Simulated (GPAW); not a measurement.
# BaVO3 (Pm-3m): the O K absorption edge

Aim: the near-edge shape at the O K edge of BaVO3 (Pm-3m), and what the core hole does to it.

Calculated with GPAW 26.7.0; X-ray absorption from dipole matrix elements to empty bands, plane-wave PAW LDA+U.

### 1. The structure

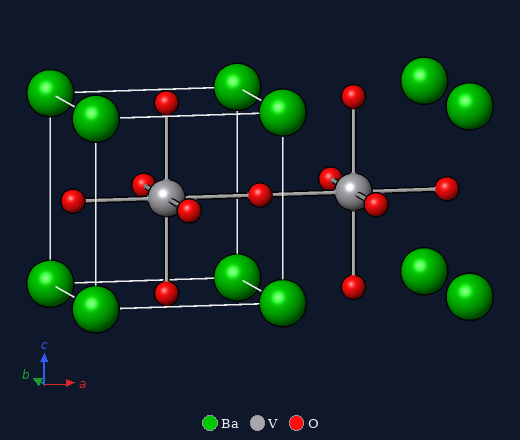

The cell as given, slightly off an axis (barium green, vanadium grey, oxygen red). 2×1×1 cells are drawn. Some periodic images of atoms are drawn too.

As a file:

```
Ba V O
1.0
     3.98249    0.00000    0.00000
     0.00000    3.98249    0.00000
     0.00000    0.00000    3.98249
Ba V O
1 1 3
Cartesian
  0.0000 0.0000 0.0000
  1.9912 1.9912 1.9912
  1.9912 1.9912 0.0000
  0.0000 1.9912 1.9912
  1.9912 0.0000 1.9912
```

### 2. The field without a hole

The ground state comes first: it tells whether the system has a gap, which decides how the excited electron is treated.

File scf.py:

```python
import numpy as np
from ase import Atoms
from ase.parallel import parprint, paropen
from gpaw import GPAW, PW, FermiDirac, Mixer, MixerDif, setup_paths
from gpaw.test import gen
setup_paths.insert(0, '.')
gen('O', name='nch1s', xcname='LDA', corehole=(1, 0, 0), write_xml=True)
from gpaw.mpi import world
world.barrier()

atoms = Atoms('BaVO3',
    cell=[[3.982485, 0, 0],
     [0, 3.982485, 0],
     [0, 0, 3.982485]],
    scaled_positions=[[0, 0, 0],
     [0.5, 0.5, 0.5],
     [0.5, 0.5, 0],
     [0, 0.5, 0.5],
     [0.5, 0, 0.5]],
    magmoms=[0.0, 2.0, 0.0, 0.0, 0.0],
    pbc=True)
atoms.calc = calc = GPAW(legacy_gpaw=True, mode=PW(500), xc='LDA', setups={'V': ':d,4', 2: 'nch1s'},
    kpts={'size': (6, 6, 6), 'gamma': True}, occupations=FermiDirac(0.05),
    charge=0, mixer=MixerDif(0.05, 8, 50), maxiter=150,
    convergence={'density': 0.0001}, txt='scf.txt')
energy = atoms.get_potential_energy() + calc.get_reference_energy()
ef = calc.get_fermi_level()
out = dict(energy=energy, fermi=ef, forces=atoms.get_forces().tolist(), magmoms=atoms.get_magnetic_moments().tolist())
parprint(f'all-electron energy {energy:.4f} eV, Fermi level {ef:.4f} eV')
ev = np.array([[calc.get_eigenvalues(k, s) for k in range(len(calc.get_ibz_k_points()))] for s in range(calc.get_number_of_spins())])
out['homo'], out['lumo'], out['counts'] = ev[ev < ef].max(), ev[ev > ef].min(), sorted(set((ev < ef).sum((0, 2)).tolist()))
out['filled'] = (ev[:, 0] < ef).sum(1).tolist()
import json
with paropen('out.json', 'w') as f:
    json.dump(out, f)
```

The run is started by

```
> OMP_NUM_THREADS=1 mpirun -n 4 gpaw python scf.py
```

Numbers of over 12 decimals in the logs are rounded to 6 here.

What it wrote:

```text
Input parameters:
  convergence: {density: 0.0001}
  kpts: {gamma: True,
         size: (6, 6, 6)}
  maxiter: 150
  mixer: {backend: pulay,
          beta: 0.05,
          method: difference,
          nmaxold: 8,
          weight: 50}
  mode: {ecut: 500.0,
         name: pw}
  occupations: {fixmagmom: False,
                name: fermi-dirac,
                width: 0.05}
  setups: {2: nch1s,
           V: :d,4}

Initialize ...

[... PAW data sets ...]

Reference energy: -252959.099592  # eV

Spin-polarized calculation.
Initial magnetic moment: 2.000000

[... convergence settings ...]
Symmetries present (total): 16
  [... symmetry matrices ...]

216 k-points: 6 x 6 x 6 Monkhorst-Pack grid + [1/12,1/12,1/12]
40 k-points in the irreducible part of the Brillouin zone
       k-points in crystal coordinates                weights
   0:     0.00000000    0.00000000    0.00000000          1/216
   1:     0.00000000    0.00000000    0.16666667          2/216
   2:     0.00000000    0.00000000    0.33333333          2/216
   3:     0.00000000    0.00000000    0.50000000          1/216
   4:     0.16666667    0.00000000    0.00000000          4/216
   5:     0.16666667    0.00000000    0.16666667          8/216
   6:     0.16666667    0.00000000    0.33333333          8/216
   7:     0.16666667    0.00000000    0.50000000          4/216
   8:     0.16666667    0.16666667    0.00000000          4/216
   9:     0.16666667    0.16666667    0.16666667          8/216
          ...
  39:     0.50000000    0.50000000    0.50000000          1/216

Wave functions: Plane wave expansion
  Cutoff energy: 500.000 eV
  Number of coefficients (min, max): 1568, 1628
  Pulay-stress correction: 0.000000 eV/Ang^3 (de/decut=0.000000)
  Using FFTW library
  Wavefunction extrapolation:
    Improved wavefunction reuse through dual PAW basis

Occupation numbers: Fermi-Dirac:
  width: 0.0500  # eV

Eigensolver
   Davidson(niter=2)

Densities:
  Coarse grid: 21*21*21 grid
  Fine grid: 42*42*42 grid
  Total Charge: 0.000000

Density mixing:
  Method: difference
  Backend: pulay
  Linear mixing parameter: 0.05
  old densities: 8
  Width of damping distribution: 1.1
  Damping of long wavelength oscillations: 50

[... Hamiltonian set-up ...]
Number of atoms: 5
Number of atomic orbitals: 30
Number of bands in calculation: 30
Number of valence electrons: 41
Bands to converge: occupied

... initialized

Initializing position-dependent things.

Density initialized from atomic densities
Creating initial wave functions:
  30 bands from LCAO basis set

Positions:
   0 Ba     0.000000    0.000000    0.000000    ( 0.0000,  0.0000,  0.0000)
   1 V      1.991243    1.991243    1.991243    ( 0.0000,  0.0000,  2.0000)
   2 O      1.991243    1.991243    0.000000    ( 0.0000,  0.0000,  0.0000)
   3 O      0.000000    1.991243    1.991243    ( 0.0000,  0.0000,  0.0000)
   4 O      1.991243    0.000000    1.991243    ( 0.0000,  0.0000,  0.0000)

Unit cell:
           periodic     x           y           z      points  spacing
  1. axis:    yes    3.982485    0.000000    0.000000    21     0.1896
  2. axis:    yes    0.000000    3.982485    0.000000    21     0.1896
  3. axis:    yes    0.000000    0.000000    3.982485    21     0.1896

  Lengths:   3.982485   3.982485   3.982485
  Angles:   90.000000  90.000000  90.000000

Effective grid spacing dv^(1/3) = 0.1896

iter:   1   -43.046637                   +2.0078
iter:   2   -41.725499   -0.94  -1.02    +1.3024
iter:   3   -38.439552   -0.75  -1.09    +1.0139
iter:   4   -38.458031   -2.03  -1.47    +1.0564
iter:   5   -38.785659   -1.73  -1.46    +1.0598
iter:   6   -38.397276   -1.78  -1.63    +1.0176
iter:   7   -38.409608   -2.81  -2.21    +1.0123
iter:   8   -38.478021   -2.51  -2.16    +0.9936
iter:   9   -38.407641   -3.26  -2.07    +0.9972
iter:  10   -38.387577   -3.44  -2.28    +0.9985
iter:  11   -38.366745   -3.59  -2.51    +0.9982
iter:  12   -38.384750   -3.73  -2.89    +0.9996
iter:  13   -38.387917   -3.95  -2.87    +1.0001
iter:  14   -38.387215c  -4.99  -2.89    +1.0000
iter:  15   -38.386793c  -5.44  -3.04    +1.0000
iter:  16   -38.386178c  -4.82  -3.14    +1.0000
iter:  17   -38.386212c  -5.99  -3.56    +1.0000
iter:  18   -38.388055c  -4.40  -3.49    +1.0000
iter:  19   -38.386631c  -4.92  -2.94    +1.0000
iter:  20   -38.386130c  -4.74  -3.23    +1.0000
[...]
iter:  30   -38.386236c  -6.16  -3.84    +1.0000
iter:  31   -38.386244c  -6.77  -3.97    +1.0000
iter:  32   -38.386254c  -6.95  -3.99    +1.0000
iter:  33   -38.386225c  -6.46  -4.04c   +1.0000
iter:  34   -38.386243c  -7.03  -4.33c   +1.0000
iter:  35   -38.386234c  -7.18  -4.22c   +1.0000
iter:  36   -38.386228c  -7.55c -4.41c   +1.0000

Converged after 36 iterations.

Dipole moment: (0.000000, 0.000000, 0.000000) |e|*Ang

Total magnetic moment: (0.000000, 0.000000, 1.000000)
Local magnetic moments:
   0 Ba ( 0.000000,  0.000000, -0.008838)
   1 V  ( 0.000000,  0.000000,  1.244945)
   2 O  ( 0.000000,  0.000000, -0.073776)
   3 O  ( 0.000000,  0.000000, -0.073718)
   4 O  ( 0.000000,  0.000000, -0.073718)

Energy contributions relative to reference atoms: (reference = -252959.099592)

Kinetic:        +12.721032
Potential:      -15.525857
External:        +0.000000
XC:             -35.630796
Entropy (-ST):   -0.023797
Local:           +0.061291
SIC:             +0.000000
--------------------------
Free energy:    -38.398126
Extrapolated:   -38.386228

Spin contamination: 0.358562 electrons
Showing only first 2 kpts
                      Up                     Down
 Kpt  Band  Eigenvalues  Occupancy  Eigenvalues  Occupancy
  0    18      6.92488    1.00000      6.97532    1.00000
  0    19      6.92710    1.00000      6.97562    1.00000
  0    20      7.13131    1.00000      9.81387    0.00000
  0    21      7.13131    1.00000      9.81387    0.00000

  1    18      6.78725    1.00000      6.80415    1.00000
  1    19      6.78725    1.00000      6.80415    1.00000
  1    20      6.94517    1.00000      9.86154    0.00000
  1    21      7.79586    1.00000     10.25630    0.00000

Fermi level: 8.51071

No gap
No difference between direct/indirect transitions

Forces in eV/Ang:
  0 Ba    0.00000    0.00000    0.00000
  1 V    -0.00000   -0.00000    0.00000
  2 O    -0.00000   -0.00000    0.00000
  3 O     0.00000    0.00000    0.00000
  4 O     0.00000    0.00000    0.00000
Scalar-relativistic atomic LDA calculation for O (Oxygen, Z=8)
Core hole in 1s state (1s occupation: 2.0)
300 radial gridpoints.
|------------------------------------------------|
|------------------------------------------------|
[... the atom generator's iteration count ...]

Energy contributions:
-------------------------
Kinetic:      +74.266897
XC:            -7.772280
Potential:   -141.018865
-------------------------
Total:        -74.524248

state      eigenvalue         ekin         rmax
-----------------------------------------------
1s^2.0 :   -18.772897    28.821965        0.130
2s^2.0 :    -0.872866     3.204810        0.874
2p^4.0 :    -0.337925     2.553337        0.813
-----------------------------------------------
(units: Bohr and Hartree)

Generating PAW setup
Kinetic energy of the core from tauc = 57.689706
Cutoffs:
rc(s)=1.300
rc(p)=1.130
rc(d)=1.170
rc(vbar)=1.300
rc(comp)=1.260
rc(nct)=1.300

Kinetic energy of the core states: 57.643930
Charge: 0.0
Core electrons: 2.0
Valence electrons: 6.0
Pseudo-core charge: 0.000776
Shape function alpha=6.299
Pseudo-electron charge 5.666261
state    eigenvalue         norm
--------------------------------
2s(2) :    -0.872866     1.079797
*s    :     0.127134
2p(4) :    -0.337925     0.876472
*p    :     0.662075
*d    :     0.000000
--------------------------------

Diagonalizing with gridspacing h=0.050

state   all-electron     PAW
-------------------------------
2s:      -0.872866    -0.873954
2p:      -0.337925    -0.341740
*d:                    0.050276
*f:                    0.077289
-------------------------------
all-electron energy -252997.4858 eV, Fermi level 8.5107 eV
```

Wall time 42 s (4 MPI ranks of Arm Neoverse V2, shared host); peak memory 0.24 GiB.

The mesh shows no gap, so the system is treated as a metal and the core electron is put at the Fermi level (neutral cell).

Site moments (μB): -0.01, 1.25, -0.07, -0.07, -0.07.

### 3. Spectrum without a core hole, O atom 3

Without a hole the spectrum is the empty density of states of the right symmetry on the absorber, weighted by matrix elements. It needs only the small cell and serves as the baseline. The data set with a hole of occupation 0 only carries the core orbital.

The absorber has 2 V at 1.99 Å (linear, site symmetry 4/mmm).

File xas.py:

```python
import numpy as np
from ase import Atoms
from ase.parallel import parprint, paropen
from gpaw import GPAW, PW, FermiDirac, Mixer, MixerDif, setup_paths
from gpaw.test import gen
setup_paths.insert(0, '.')
gen('O', name='nch1s', xcname='LDA', corehole=(1, 0, 0), write_xml=True)
from gpaw.mpi import world
world.barrier()

atoms = Atoms('BaVO3',
    cell=[[3.982485, 0, 0],
     [0, 3.982485, 0],
     [0, 0, 3.982485]],
    scaled_positions=[[0, 0, 0],
     [0.5, 0.5, 0.5],
     [0.5, 0.5, 0],
     [0, 0.5, 0.5],
     [0.5, 0, 0.5]],
    magmoms=[0.0, 2.0, 0.0, 0.0, 0.0],
    pbc=True)
atoms.calc = calc = GPAW(legacy_gpaw=True, mode=PW(500), xc='LDA', setups={'V': ':d,4', 2: 'nch1s'},
    kpts={'size': (9, 9, 9), 'gamma': True}, occupations=FermiDirac(0.1),
    charge=0, mixer=MixerDif(0.05, 8, 50), maxiter=150,
    convergence={'density': 0.0001}, txt='scf.txt')
energy = atoms.get_potential_energy() + calc.get_reference_energy()
ef = calc.get_fermi_level()
out = dict(energy=energy, fermi=ef, forces=atoms.get_forces().tolist(), magmoms=atoms.get_magnetic_moments().tolist())
parprint(f'all-electron energy {energy:.4f} eV, Fermi level {ef:.4f} eV')
ev = np.array([[calc.get_eigenvalues(k, s) for k in range(len(calc.get_ibz_k_points()))] for s in range(calc.get_number_of_spins())])
out['homo'], out['lumo'], out['counts'] = ev[ev < ef].max(), ev[ev > ef].min(), sorted(set((ev < ef).sum((0, 2)).tolist()))
out['filled'] = (ev[:, 0] < ef).sum(1).tolist()

from ase.units import Ha
from gpaw.xas import dipole_matrix_elements
nb = int(calc.get_number_of_electrons() / 2) + 46
top, nb = nb, nb + 8 + nb // 12
nscf = calc.fixed_density(kpts={'size': (5, 5, 5), 'gamma': True}, nbands=nb,
    convergence={'bands': top, 'eigenstates': 1e-5}, maxiter=60, txt='nscf.txt')
cell = atoms.cell.array
ops = [cell.T @ U.T @ np.linalg.inv(cell.T) for U in nscf.wfs.kd.symmetry.op_scc]
E = np.arange(-25, 34, 0.1)
fwhm = np.interp(E, [4, 25], [0.9, 3.5])
Y, X, zero, highest = 0, 0, 1e9, 1e9
for spin in range(nscf.get_number_of_spins()):
    wfs = nscf.wfs
    A = dipole_matrix_elements(wfs.setups[2])
    eps = np.zeros((wfs.kd.nibzkpts, nb))
    d = np.zeros((3, A.shape[1], wfs.kd.nibzkpts, nb), complex)
    for kpt in wfs.kpt_u:
        if kpt.s == spin and 2 in kpt.P_ani:
            eps[kpt.k] = kpt.eps_n * Ha
            d[:, :, kpt.k] = (kpt.weight * wfs.nspins / 2) ** 0.5 * np.inner(A, kpt.P_ani[2])
    world.sum(eps)
    world.sum(d)
    T = np.einsum('amkn,bmkn->abkn', d, d.conj()).real
    T = sum(np.einsum('ai,ijkn,bj->abkn', R, T, R) for R in ops) / len(ops)
    empty = eps > ef
    zero, highest = min(zero, eps[empty].min()), min(highest, eps[:, top - 1].min())
    lines = [(eps, T, empty)] if spin == 0 else lines + [(eps, T, empty)]
for eps, T, empty in lines:
    f = np.einsum('aakn->akn', T).reshape(3, -1)
    x = eps.ravel() - zero
    w = np.interp(x, E, fwhm) / 2.35482
    g = np.exp(-0.5 * ((E[:, None] - x) / w) ** 2) / (w * (2 * np.pi) ** 0.5)
    Y = Y + (f * empty.ravel()) @ g.T
    X = X + (f * ~empty.ravel()) @ g.T
out.update(E=E.round(2).tolist(), xas=Y.tolist(), xes=X.tolist(), zero=zero, valid=highest - zero, nk=len(eps), nb=nb)
for i in range(0, len(E), 10):
    parprint(f'{E[i]:7.2f}', *(f'{v:10.3e}' for v in Y[:, i]))
import json
with paropen('out.json', 'w') as f:
    json.dump(out, f)
```

The run is started by

```
> OMP_NUM_THREADS=1 mpirun -n 4 gpaw python xas.py
```

What it wrote:

```text
Input parameters:
  convergence: {density: 0.0001}
  kpts: {gamma: True,
         size: (9, 9, 9)}
  maxiter: 150
  mixer: {backend: pulay,
          beta: 0.05,
          method: difference,
          nmaxold: 8,
          weight: 50}
  mode: {ecut: 500.0,
         name: pw}
  occupations: {fixmagmom: False,
                name: fermi-dirac,
                width: 0.1}
  setups: {2: nch1s,
           V: :d,4}

[...]
2s:      -0.872866    -0.873954
2p:      -0.337925    -0.341740
*d:                    0.050276
*f:                    0.077289
-------------------------------
all-electron energy -252997.4975 eV, Fermi level 8.4240 eV
 -25.00 2.581e-252 2.581e-252 2.248e-252
 -24.00 1.449e-242 1.449e-242 1.270e-242
 -23.00 5.187e-233 5.187e-233 4.582e-233
 -22.00 1.184e-223 1.184e-223 1.055e-223
[...]
32.00  1.801e-04  1.801e-04  7.421e-05
  33.00  1.885e-04  1.885e-04  9.776e-05
[key lines of the parts left out:]
Converged after 18 iterations.
Dipole moment: (-0.000000, -0.000000, -0.000000) |e|*Ang
Free energy:    -38.424793
Fermi level: 8.42403
```

The job ended after 55 s (4 MPI ranks; peak memory 0.31 GiB).

The O K spectrum, O atom 3, no core hole (energy from the lowest empty level; intensity scaled to a mean of 1 over the first 20 eV):

```csv
E (eV),intensity
-2.0,0.00
-0.5,0.37
1.0,0.23
2.5,1.06
4.0,0.84
5.5,1.02
7.0,1.38
8.5,1.09
10.0,0.51
11.5,0.83
13.0,1.44
14.5,1.32
16.0,1.14
17.5,0.99
19.0,0.96
20.5,0.61
22.0,0.38
23.5,0.40
25.0,0.41
26.5,0.41
28.0,0.46
29.5,0.58
31.0,0.72
```

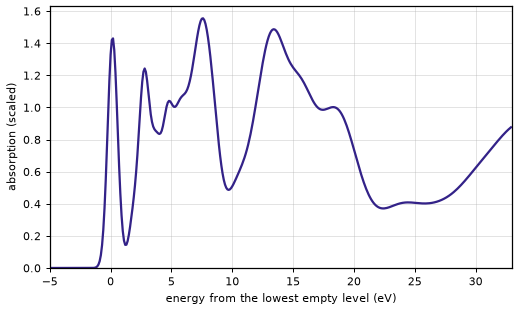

The O K edge, O atom 3, no core hole: main maxima at 0.2, 7.6 and 13.4 eV.

Main maxima below 24 eV (height): 0.2 eV (1.43), 2.8 eV (1.24), 4.8 eV (1.04), 7.6 eV (1.56) and 13.4 eV (1.49). A K edge sees empty p states; the first features are O p mixed into the empty d states of the V neighbours, and the broad ones above probably into the cations' higher empty bands.

The same matrix elements for filled bands give the O K emission of O atom 3 (ground-state approximation; energy from the lowest empty level, largest value 1):

```csv
E (eV),emission
-24.0,0.00
-22.5,0.00
-21.0,0.00
-19.5,0.00
-18.0,0.00
-16.5,0.00
-15.0,0.00
-13.5,0.00
-12.0,0.01
-10.5,0.00
-9.0,0.00
-7.5,0.00
-6.0,0.22
-4.5,0.79
-3.0,0.60
-1.5,0.39
0.0,0.02
1.5,0.00
3.0,0.00
```

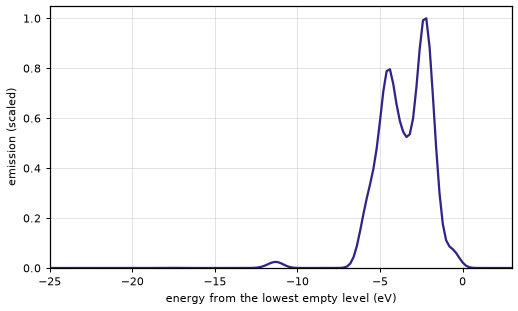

X-ray emission from the filled bands.

Emission maxima: -4.4 eV (0.80) and -2.2 eV (1.00).

### 4. Supercell without a hole, the energy reference

The photon energy needs a difference of total energies, so the cell and mesh of the coming hole run are first run without a hole.

scf.py: that of step 2 with these lines changed.

```diff
@@ -10,15 +10,30 @@
 
-atoms = Atoms('BaVO3',
-    cell=[[3.982485, 0, 0],
-     [0, 3.982485, 0],
-     [0, 0, 3.982485]],
+atoms = Atoms('Ba4V4O12',
+    cell=[[3.982485, 3.982485, 3.982485],
+     [-3.982485, 3.982485, -3.982485],
+     [-3.982485, -3.982485, 3.982485]],
     scaled_positions=[[0, 0, 0],
+     [0, 0.5, 0.5],
+     [0.5, 0, 0.5],
+     [0.5, 0.5, 0],
+     [0.5, 0, 0],
      [0.5, 0.5, 0.5],
-     [0.5, 0.5, 0],
-     [0, 0.5, 0.5],
-     [0.5, 0, 0.5]],
-    magmoms=[0.0, 2.0, 0.0, 0.0, 0.0],
+     [0, 0, 0.5],
+     [0, 0.5, 0],
+     [0.25, 0, 0.75],
+     [0.25, 0.5, 0.25],
+     [0.75, 0, 0.25],
+     [0.75, 0.5, 0.75],
+     [0.5, 0.25, 0.25],
+     [0.5, 0.75, 0.75],
+     [0, 0.25, 0.75],
+     [0, 0.75, 0.25],
+     [0.25, 0.75, 0],
+     [0.25, 0.25, 0.5],
+     [0.75, 0.75, 0.5],
+     [0.75, 0.25, 0]],
+    magmoms=[0.0, 0.0, 0.0, 0.0, 2.0, 2.0, 2.0, 2.0, 0.0, 0.0, 0.0, 0.0, 0.0, 0.0, 0.0, 0.0, 0.0, 0.0, 0.0, 0.0],
     pbc=True)
-atoms.calc = calc = GPAW(legacy_gpaw=True, mode=PW(500), xc='LDA', setups={'V': ':d,4', 2: 'nch1s'},
-    kpts={'size': (6, 6, 6), 'gamma': True}, occupations=FermiDirac(0.05),
+atoms.calc = calc = GPAW(legacy_gpaw=True, mode=PW(500), xc='LDA', setups={'V': ':d,4', 8: 'nch1s'},
+    kpts={'size': (3, 3, 3), 'gamma': True}, occupations=FermiDirac(0.1),
     charge=0, mixer=MixerDif(0.05, 8, 50), maxiter=150,
```

The run is started by

```
> OMP_NUM_THREADS=1 mpirun -n 4 gpaw python scf.py
```

What it wrote:

```text
Input parameters:
  convergence: {density: 0.0001}
  kpts: {gamma: True,
         size: (3, 3, 3)}
  maxiter: 150
  mixer: {backend: pulay,
          beta: 0.05,
          method: difference,
          nmaxold: 8,
          weight: 50}
  mode: {ecut: 500.0,
         name: pw}
  occupations: {fixmagmom: False,
                name: fermi-dirac,
                width: 0.1}
  setups: {8: nch1s,
           V: :d,4}

Initialize ...

[... PAW data sets ...]

Reference energy: -1011836.398368  # eV

Spin-polarized calculation.
Initial magnetic moment: 8.000000

[...]
iter: 148  -155.123317c  -6.78  -3.81    +4.0003
iter: 149  -155.123636c  -6.33  -3.96    +4.0003
iter: 150  -155.123623c  -6.88  -4.13c   +4.0003

Did not converge!

Here are some tips:

1) Make sure the geometry and spin-state is physically sound.
2) Use less aggressive density mixing.
3) Solve the eigenvalue problem more accurately at each scf-step.
4) Use a smoother distribution function for the occupation numbers.
5) Try adding more empty states.
6) Use enough k-points.
7) Don't let your structure optimization algorithm take too large steps.
8) Solve the Poisson equation more accurately.
9) Better initial guess for the wave functions.

See details here:
```

Wall time 13 min (4 MPI ranks); peak memory 0.4 GiB.

No converged result was reached; the numbers in the log don't describe the system.

The iterations didn't settle within their limit, so this step gives no result.

(Part 1 of 2 ends here.)

[Banner, clock and machine lines of the logs are left out without a mark of their own.]

[Logs are printed without paths, hosts, clocks, repeated set-up lines and the standing remarks that a program may print on its own settings, such as how far it seeks lower states.]

[Hosts, paths, dates, database ids (printed as entryN), source tags and the programs' standing remarks are cut or masked in the printed files.]

[Lists of maxima count a maximum above −3 eV only where it reaches 4 % of the highest in the window and stands out from its surroundings by 2 % of it (1.5 % where it reaches 55 %); shoulders and weaker maxima are passed over, and of the rest the first, up to two pre-edge ones and the few strongest are named.]
